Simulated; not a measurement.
# C6H6: a spread of methods and bases, part 2 of 2

Gaussian basis; the settings change from run to run.

### Step 7. SPW92/aug-cc-pVTZ

in.yaml reads:

```yaml
crystal:
  periodic: [false, false, false]
  atoms:
    - {symbol: C, position_ang: [0.267835, -1.893166, 0.378437]}
    - {symbol: C, position_ang: [0.381535, -0.575317, 0.299569]}
    - {symbol: C, position_ang: [1.324233, 0.458180, 0.763373]}
    - {symbol: C, position_ang: [0.604345, 1.462179, 0.207528]}
    - {symbol: C, position_ang: [-0.417560, 0.539366, -0.317855]}
    - {symbol: C, position_ang: [-1.538880, 0.627502, -1.018386]}
    - {symbol: H, position_ang: [1.004658, -2.492726, 0.899653]}
    - {symbol: H, position_ang: [-0.568449, -2.409144, -0.077858]}
    - {symbol: H, position_ang: [2.243357, 0.420868, 1.333046]}
    - {symbol: H, position_ang: [0.726410, 2.536305, 0.162138]}
    - {symbol: H, position_ang: [-1.917441, 1.583876, -1.359089]}
    - {symbol: H, position_ang: [-2.110052, -0.257925, -1.270545]}
basis:
  gaussian: {orbitals: aug-cc-pVTZ}
hamiltonian: {xc: {name: SPW92}}
output: {forces: true}
```

Command:

```bash
> dft run in.yaml --threads 4 --pin off --events-out ev --progress --plain --max-ram 10444MiB
```

Log (excerpt; [...] marks lines left out):

```text
Functional definition: SPW92
  name "SPW92"
  cite "Dirac, Proc. Camb. Phil. Soc. 26, 376 (1930) doi:10.1017/S0305004100016108"
  cite "Slater, Phys. Rev. 81, 385 (1951) doi:10.1103/PhysRev.81.385"
  cite "Perdew & Wang, Phys. Rev. B 45, 13244 (1992) doi:10.1103/PhysRevB.45.13244"
[...]
1566 factors; their error is unknown
[...]
mean field -6260.37306515 eV, -230.0644667109 hartree, gradient 1.8e-5 eV, S^2 0.000000; 0 other end points of the search recorded, 0 dependent functions left out
[...]
reference -6260.37314077 eV, -230.0644694901 hartree; 21, 21 occupied and 393, 393 virtual orbitals, 1566 factors
Total energy: -6260.37314077 eV, -230.0644694901 hartree
Atom 0 at     0.267835    -1.893166     0.378437 Å, force     0.018113     0.225207    -0.014316 eV/Å
Atom 1 at     0.381535    -0.575317     0.299569 Å, force     0.079038     0.417986     0.001415 eV/Å
Atom 2 at     1.324233     0.458180     0.763373 Å, force    -0.322764    -0.347099    -0.159748 eV/Å
Atom 3 at     0.604345     1.462179     0.207528 Å, force    -0.344162    -0.317238    -0.176298 eV/Å
Atom 4 at    -0.417560     0.539366    -0.317855 Å, force     0.362611     0.021900     0.221252 eV/Å
Atom 5 at    -1.538880     0.627502    -1.018386 Å, force     0.191287    -0.016574     0.120026 eV/Å
Atom 6 at     1.004658    -2.492726     0.899653 Å, force     0.227474    -0.171163     0.159307 eV/Å
Atom 7 at    -0.568449    -2.409144    -0.077858 Å, force    -0.271352    -0.145508    -0.150776 eV/Å
Atom 8 at     2.243357     0.420868     1.333046 Å, force     0.292833    -0.011737     0.181879 eV/Å
Atom 9 at     0.726410     2.536305     0.162138 Å, force     0.039194     0.342391    -0.014682 eV/Å
Atom 10 at    -1.917441     1.583876    -1.359089 Å, force    -0.105232     0.293009    -0.097874 eV/Å
Atom 11 at    -2.110052    -0.257925    -1.270545 Å, force    -0.167040    -0.291173    -0.070185 eV/Å
Dipole moment:     0.089425     0.089077     0.045080 e Å
```

It took 2.6 s on 4 threads of Intel Xeon 6975P-C, shared host; peak memory 0.77 GiB.

Largest force 0.500 eV/Å, dipole 0.64 D.

### Step 8. LC-wPBE/x2c-TZVPPall

This run has charge +1, multiplicity 2, restricted open-shell orbitals, atoms shaken by 0.03 Å, relativity set to none.

in.yaml reads:

```yaml
crystal:
  periodic: [false, false, false]
  atoms:
    - {symbol: C, position_ang: [0.240121, -1.913041, 0.349527]}
    - {symbol: C, position_ang: [0.447464, -0.626469, 0.293719]}
    - {symbol: C, position_ang: [1.346951, 0.484244, 0.804500]}
    - {symbol: C, position_ang: [0.644028, 1.484034, 0.203590]}
    - {symbol: C, position_ang: [-0.441633, 0.549009, -0.333979]}
    - {symbol: C, position_ang: [-1.566045, 0.656492, -1.066733]}
    - {symbol: H, position_ang: [1.013103, -2.496549, 0.927067]}
    - {symbol: H, position_ang: [-0.566303, -2.451381, -0.072085]}
    - {symbol: H, position_ang: [2.286973, 0.459933, 1.355962]}
    - {symbol: H, position_ang: [0.723713, 2.542046, 0.184213]}
    - {symbol: H, position_ang: [-1.914842, 1.630753, -1.344180]}
    - {symbol: H, position_ang: [-2.119808, -0.235506, -1.201100]}
basis:
  gaussian: {orbitals: x2c-TZVPPall}
total_charge: 1
magnetization: {spin_polarized: false, initial_magnetization: 1}
hamiltonian: {xc: {name: LC-wPBE}, pseudopotentials: {relativity: none}}
```

The command is unchanged.

Log (excerpt; [...] marks lines left out):

```text
Functional definition: LC-wPBE
  name "LC-wPBE"
  cite "Vydrov & Scuseria, J. Chem. Phys. 125, 234109 (2006) doi:10.1063/1.2409292"
  cite "Heyd & Scuseria, J. Chem. Phys. 120, 7274 (2004) doi:10.1063/1.1668634"
  cite "Ernzerhof & Perdew, J. Chem. Phys. 109, 3313 (1998) doi:10.1063/1.476928"
  cite "Perdew, Burke & Ernzerhof, Phys. Rev. Lett. 77, 3865 (1996) doi:10.1103/PhysRevLett.77.3865"
  parent pbe
[...]
1434 factors; their error is unknown
432 factors; integrals over basis functions are off by at most 1.8e-5 eV
[...]
mean field -6304.88135862 eV, -231.7001163270 hartree, gradient 8.8e-6 eV, S^2 0.750000; 2 other end points of the search recorded, 0 dependent functions left out
reference -6304.88135862 eV, -231.7001163273 hartree; 21, 20 occupied and 249, 250 virtual orbitals, 1434 factors
WARN: the results are in doubt because the basis set is contracted for relativity, which is off
Total energy: -6304.88135862 eV, -231.7001163273 hartree
In doubt: the basis set is contracted for relativity, which is off
```

It took 7 s on 4 threads of Intel Xeon 6975P-C, shared host; peak memory 1.1 GiB.

### Step 9. BHLYP/pcseg-2

This run has atoms shaken by 0.03 Å, D4 dispersion.

in.yaml reads:

```yaml
crystal:
  periodic: [false, false, false]
  atoms:
    - {symbol: C, position_ang: [0.311055, -1.899741, 0.396104]}
    - {symbol: C, position_ang: [0.402906, -0.607209, 0.276173]}
    - {symbol: C, position_ang: [1.351479, 0.499173, 0.712656]}
    - {symbol: C, position_ang: [0.649178, 1.468435, 0.280430]}
    - {symbol: C, position_ang: [-0.457193, 0.501898, -0.293933]}
    - {symbol: C, position_ang: [-1.547023, 0.628673, -0.969955]}
    - {symbol: H, position_ang: [1.007056, -2.449915, 0.928567]}
    - {symbol: H, position_ang: [-0.563742, -2.455040, -0.025951]}
    - {symbol: H, position_ang: [2.220311, 0.459506, 1.274521]}
    - {symbol: H, position_ang: [0.722372, 2.589148, 0.186055]}
    - {symbol: H, position_ang: [-1.922735, 1.607549, -1.354675]}
    - {symbol: H, position_ang: [-2.083919, -0.261315, -1.314781]}
basis:
  gaussian: {orbitals: pcseg-2}
hamiltonian: {xc: {name: BHLYP}, dispersion: d4}
output: {forces: true}
```

Launched as before.

Log (excerpt; [...] marks lines left out):

```text
Functional definition: BHLYP
  name "BHLYP"
  cite "Becke, J. Chem. Phys. 98, 1372 (1993) doi:10.1063/1.464304"
  cite "Becke, Phys. Rev. A 38, 3098 (1988) doi:10.1103/PhysRevA.38.3098"
  cite "Lee, Yang & Parr, Phys. Rev. B 37, 785 (1988) doi:10.1103/PhysRevB.37.785"
[...]
1428 factors; their error is unknown
[...]
mean field -6314.55627936 eV, -232.0556631065 hartree, gradient 1.6e-5 eV, S^2 0.000000; 0 other end points of the search recorded, 0 dependent functions left out
[...]
reference -6314.55648681 eV, -232.0556707303 hartree; 21, 21 occupied and 243, 243 virtual orbitals, 1428 factors
Total energy: -6314.85998804 eV, -232.0668241946 hartree
Atom 0 at     0.311055    -1.899741     0.396104 Å, force    -2.242001    -0.588833    -1.118027 eV/Å
Atom 1 at     0.402906    -0.607209     0.276173 Å, force     0.257196     2.177338     0.135980 eV/Å
Atom 2 at     1.351479     0.499173     0.712656 Å, force     0.586965    -3.807394     1.038208 eV/Å
Atom 3 at     0.649178     1.468435     0.280430 Å, force    -4.085901     3.244358    -3.007419 eV/Å
Atom 4 at    -0.457193     0.501898    -0.293933 Å, force     2.935207     1.209731     1.476190 eV/Å
Atom 5 at    -1.547023     0.628673    -0.969955 Å, force    -1.912915     0.395225    -1.858196 eV/Å
Atom 6 at     1.007056    -2.449915     0.928567 Å, force     1.156300    -0.890945     0.671626 eV/Å
Atom 7 at    -0.563742    -2.455040    -0.025951 Å, force     1.116217     0.740940     0.531005 eV/Å
Atom 8 at     2.220311     0.459506     1.274521 Å, force     1.449743    -0.110000     0.637288 eV/Å
Atom 9 at     0.722372     2.589148     0.186055 Å, force     0.074707    -1.786649     0.466996 eV/Å
Atom 10 at    -1.922735     1.607549    -1.354675 Å, force     0.475709    -1.168569     0.706194 eV/Å
Atom 11 at    -2.083919    -0.261315    -1.314781 Å, force     0.188772     0.584798     0.320157 eV/Å
Dipole moment:     0.088733     0.083334     0.035835 e Å
```

It took 2.7 s on 4 threads of Intel Xeon 6975P-C, shared host; peak memory 0.75 GiB.

Largest force 6.022 eV/Å, dipole 0.61 D.

### Step 10. CAM-B3LYP/6-31++G**

Options: relativity set to none, the search for lower states set to light.

in.yaml reads:

```yaml
crystal:
  periodic: [false, false, false]
  atoms:
    - {symbol: C, position_ang: [0.267835, -1.893166, 0.378437]}
    - {symbol: C, position_ang: [0.381535, -0.575317, 0.299569]}
    - {symbol: C, position_ang: [1.324233, 0.458180, 0.763373]}
    - {symbol: C, position_ang: [0.604345, 1.462179, 0.207528]}
    - {symbol: C, position_ang: [-0.417560, 0.539366, -0.317855]}
    - {symbol: C, position_ang: [-1.538880, 0.627502, -1.018386]}
    - {symbol: H, position_ang: [1.004658, -2.492726, 0.899653]}
    - {symbol: H, position_ang: [-0.568449, -2.409144, -0.077858]}
    - {symbol: H, position_ang: [2.243357, 0.420868, 1.333046]}
    - {symbol: H, position_ang: [0.726410, 2.536305, 0.162138]}
    - {symbol: H, position_ang: [-1.917441, 1.583876, -1.359089]}
    - {symbol: H, position_ang: [-2.110052, -0.257925, -1.270545]}
basis:
  gaussian: {orbitals: "6-31++G**"}
hamiltonian: {xc: {name: CAM-B3LYP}, pseudopotentials: {relativity: none}}
scf: {lower_state_search: light}
output: {forces: true}
```

The command is unchanged.

Log (excerpt; [...] marks lines left out):

```text
Functional definition: CAM-B3LYP
  name "CAM-B3LYP"
  cite "Yanai, Tew & Handy, Chem. Phys. Lett. 393, 51 (2004) doi:10.1016/j.cplett.2004.06.011"
  cite "Iikura, Tsuneda, Yanai & Hirao, J. Chem. Phys. 115, 3540 (2001) doi:10.1063/1.1383587"
  cite "Becke, Phys. Rev. A 38, 3098 (1988) doi:10.1103/PhysRevA.38.3098"
  cite "Lee, Yang & Parr, Phys. Rev. B 37, 785 (1988) doi:10.1103/PhysRevB.37.785"
  cite "Vosko, Wilk & Nusair, Can. J. Phys. 58, 1200 (1980) doi:10.1139/p80-159"
[...]
  # Exact exchange under (alpha + beta erf(omega r))/r, Becke's under what is left of 1/r.
[...]
1359 factors; integrals over basis functions are off by at most 1.0e-3 eV
420 factors; integrals over basis functions are off by at most 1.8e-5 eV
[...]
mean field -6313.54250078 eV, -232.0184074308 hartree, gradient 4.9e-5 eV, S^2 0.000000; 0 other end points of the search recorded, 0 dependent functions left out
[...]
Atom 2 at     1.324233     0.458180     0.763373 Å, force     0.113046     0.217851     0.044850 eV/Å
Atom 3 at     0.604345     1.462179     0.207528 Å, force     0.201191     0.094819     0.113124 eV/Å
Atom 4 at    -0.417560     0.539366    -0.317855 Å, force    -0.113246    -0.004393    -0.068741 eV/Å
Atom 5 at    -1.538880     0.627502    -1.018386 Å, force    -0.130435     0.009763    -0.081010 eV/Å
Atom 6 at     1.004658    -2.492726     0.899653 Å, force     0.029454    -0.039003     0.022487 eV/Å
Atom 7 at    -0.568449    -2.409144    -0.077858 Å, force    -0.036499    -0.037902    -0.018473 eV/Å
Atom 8 at     2.243357     0.420868     1.333046 Å, force     0.036100    -0.005053     0.023257 eV/Å
Atom 9 at     0.726410     2.536305     0.162138 Å, force     0.002013     0.043025    -0.004070 eV/Å
Atom 10 at    -1.917441     1.583876    -1.359089 Å, force    -0.027727     0.040817    -0.021787 eV/Å
Atom 11 at    -2.110052    -0.257925    -1.270545 Å, force    -0.037841    -0.036309    -0.019277 eV/Å
Dipole moment:     0.099592     0.099203     0.050201 e Å
```

It took 1.9 s on 4 threads of Intel Xeon 6975P-C, shared host.

Largest force 0.250 eV/Å, dipole 0.72 D.

### Step 11. All runs side by side

| level | charge | multiplicity | geometry | functions | energy (eV) | time |
| --- | --- | --- | --- | --- | --- | --- |
| B97M-V/def2-mTZVPP | 0 | 1 | shaken | 144 | -6318.928 | 13 s |
| HSE06/def2-mTZVP | 0 | 1 | relaxed | 132 | -6310.659 | 0.85 s |
| B97M-V/cc-pVTZ-DK | 0 | 1 | relaxed, point charge | 264 | -6322.019 | 4.8 s |
| B97M-V/def2-mTZVP | 0 | 1 | relaxed | 132 | -6318.812 | 2.6 s |
| SVWN5/6-31++G** | 0 | 1 | shaken | 150 | -6260.622 | 0.6 s |
| SPW92/aug-cc-pVTZ | 0 | 1 | relaxed | 414 | -6260.373 | 2.6 s |
| LC-wPBE/x2c-TZVPPall | 1 | 2 | shaken | 270 | -6304.881 | 7 s |
| BHLYP/pcseg-2 | 0 | 1 | shaken | 264 | -6314.860 | 2.7 s |
| CAM-B3LYP/6-31++G** | 0 | 1 | relaxed | 150 | -6313.543 | 1.9 s |

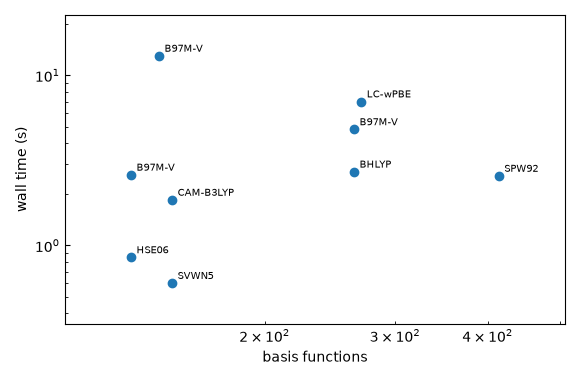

Wall time against the number of basis functions (shared host).

### Step 12. Outcome

What follows sums up all 2 parts.

| quantity | value |
| --- | --- |
| runs | 9 |
| quickest | SVWN5/6-31++G**, 0.6 s |
| slowest | B97M-V/def2-mTZVPP, 13 s |
| spread of total energies, same state and geometry | 58.4 eV |
| dipole, same state and geometry | 0.64 to 0.72 D |

What this shows: Run time spans a factor of 22, from SVWN5/6-31++G** to B97M-V/def2-mTZVPP. The jobs differ in tasks and options as well as level. The totals spread over 58 eV; they can't be compared across methods or bases. At the PBE0-D4/def2-TZVP geometry and in the same state, runs without warnings or point charges leave forces up to 0.50 eV/Å (SPW92/aug-cc-pVTZ), against 6.0 eV/Å where the atoms were moved. At that geometry and state the dipole changes by 11 % between the lowest and highest value.
